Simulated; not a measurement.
# Cs$_{2}$B$_{3}$N: what the fields show

```yaml
crystal:
  lattice:
    - [3.54462, 0.00000, 0.00000]
    - [-1.77231, 3.06973, 0.00000]
    - [0.00000, 0.00000, 10.96933]
  atoms:
    - { symbol: Cs, position: [0.66667, 0.33333, 0.31291] }
    - { symbol: Cs, position: [0.33333, 0.66667, 0.68709] }
    - { symbol: B, position: [0.00000, 0.50000, 0.00000] }
    - { symbol: B, position: [0.50000, 0.50000, 0.00000] }
    - { symbol: B, position: [0.50000, 0.00000, 0.00000] }
    - { symbol: N, position: [0.00000, 0.00000, 0.50000] }
```

Space group P-3m1; a structure generated by program, which may or may not match a known phase; spin-polarised.

Level of theory: DFT PBE, scalar-relativistic, plane waves, PAW.

In a PAW calculation such maps are meaningful between the atoms, not at the nuclei.

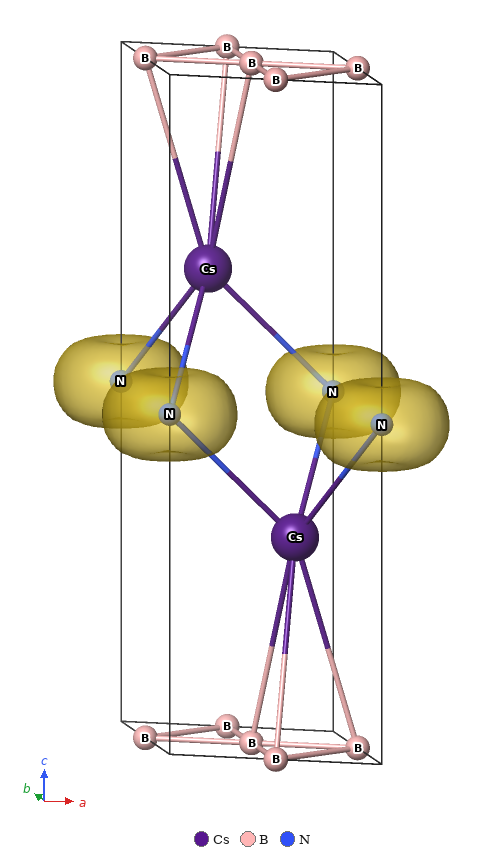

Figure 1. Isosurfaces of the spin density (up minus down) at +0.08 (yellow) and −0.08 e/Å³ (cyan), seen slightly off an axis. Sticks mark near contacts.

### Which atoms carry the moments, and with what signs?

The spin density sits on N: +1.4 μB in one cell of 6 atoms: parallel moments, as they must be, since the calculation's own cell holds one magnetic site. The cell of the calculation (6 atoms) carries 1.5 μB of net spin moment. Only one sign reaches the isovalue.

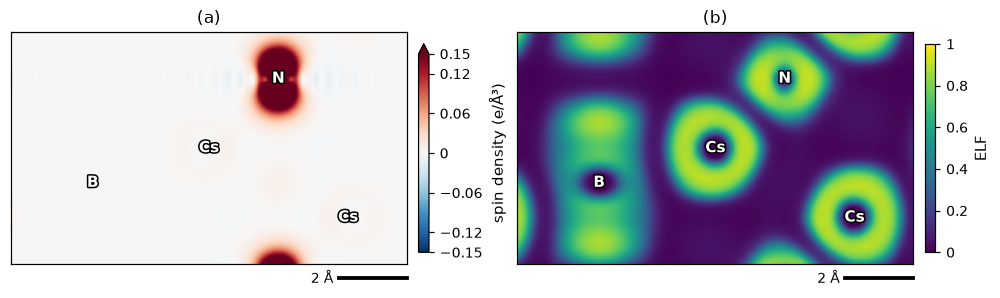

Figure 2. (a) magnetisation density (up minus down); (b) ELF on the (110) plane of the conventional cell.

### What do the fields say about this system?

- Atoms in the plane: Cs, B and N.
- Atoms just off the plane (B, 0.9 Å away) can leave unmarked features too.
- Cs–N (2.90 Å): the ELF is about 0.15 at the midpoint: no shared electron pair shows on this line.
- Cs–B (3.58 Å): the ELF is about 0.05 at the midpoint: no localised pair shows between them.
- The features right at Cs lie inside the PAW spheres, where the map follows smoothed inner orbitals and isn't to be read closely.

### Metal or insulator at this level of theory?

It is gapless in this calculation (a metal or semimetal).

Timing: the PBE cell relaxation behind this (6 atoms in its input) took 4.9 min on one thread of Arm Neoverse N1, with a peak memory of 0.59 GiB. Command: `dft run input.yaml --threads 1 --pin off --max-ram 2560MiB --backend cpu --events-out ev --progress --plain --runs-dir out`. The host was shared, so the time is rough. The program was a development build.
